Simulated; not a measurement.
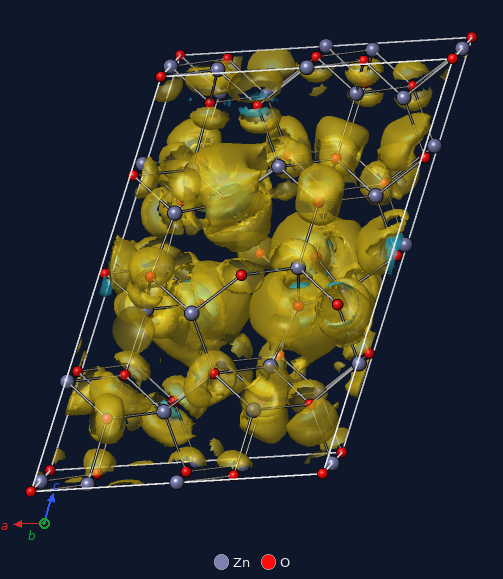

*A zinc vacancy in ZnO (64-site supercell, charge −2 at the neutral defect's positions). Change of density from the neutral defect, for each electron added, positive where density is gained: yellow surfaces at +0.002 and cyan ones at −0.002 1/Å³, in the supercell (defect at the centre) seen at an oblique angle (the regions close to the nuclei are left out). Cores are masked to 0.8 Å (Zn) and 0.6 Å (O).*

Host space group P4_2/mnm; k mesh 2×2×2, Gaussian smearing of 0.05 eV; spin-polarised; the charge is compensated by a uniform background, with no correction for the cell's size. The host cell comes from a database of computed structures, not from a measurement. Periodic copies of the defect are only 8.5 Å apart, so its states may overlap. The defect started at one place with small seeded moments; other sites and spin states weren't tried.

Computed with DFT PBE, scalar-relativistic, plane waves, PAW.

In a PAW calculation such maps are meaningful between the atoms, not at the nuclei.

Q: Does the defect hold the charge?

A: The map is the change of the whole density, so it holds the host's screening as well as the carrier: about 20 % of it stands above the even share that like atoms far from the site hold, and about 20 % lies on the four atoms within 2.3 Å of the site, out of 63. The largest shares are on two O atoms 2.0 Å from the site (10 % together). Shares are sums over atomic cells sized by the Bader volumes. The moment goes from 1.6 to 0.0 μB; a value that isn't whole means levels partly filled under the smearing. The neutral cell has no gap at its Fermi level: its highest electrons sit in a partly filled band, so moments needn't be whole; PBE's narrow gaps, its spreading of carriers and the small cell can add to this.

Run times: 3.2 min (charged defect), 20 s (perfect supercell) and 3.5 min (neutral defect), on 8 threads of Arm Neoverse V2, with other jobs on the host.
